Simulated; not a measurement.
# How the lattice of Mo takes up heat

Mo in the cubic space group Im3̄m; a = 3.112 Å. The phonons behind the curve were computed with LDA from force constants that density-functional perturbation theory gave on 4 × 4 × 4 wavevectors, at the computed lattice constants.

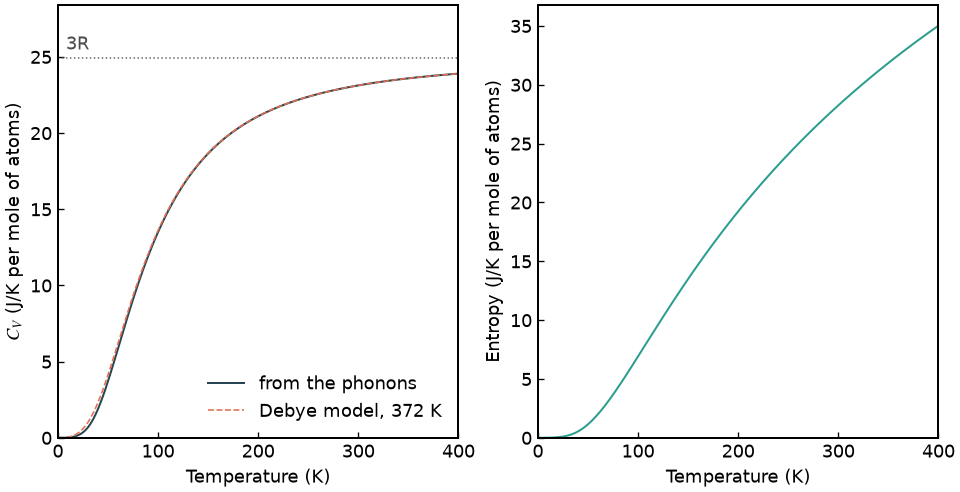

At 300 K the heat capacity is 23.1 J/K per mole of atoms, 93 % of the classical 3R = 24.9. Half of 3R is reached at 93 K and 90 % at 254 K. The highest phonon frequency is 273 cm⁻¹, which corresponds to 393 K: far below that temperature the stiffest modes are hardly excited. The dashed line is a Debye model with 372 K, taken from the second moment of the spectrum. It departs most near 42 K, where it is 0.4 J/K higher than the sum over the computed modes. The vibrational entropy at 300 K is 28.2 J/K per mole of atoms. The calculation is harmonic and at constant volume, so a measured heat capacity at constant pressure lies somewhat higher at high temperature.

The run (DFPT phonons, LDA, Mo, 1 atom, k-mesh 20×20×20, cutoff 420 eV, q-mesh 4×4×4) took 74 s on 8 threads of Arm Neoverse V1, shared host.
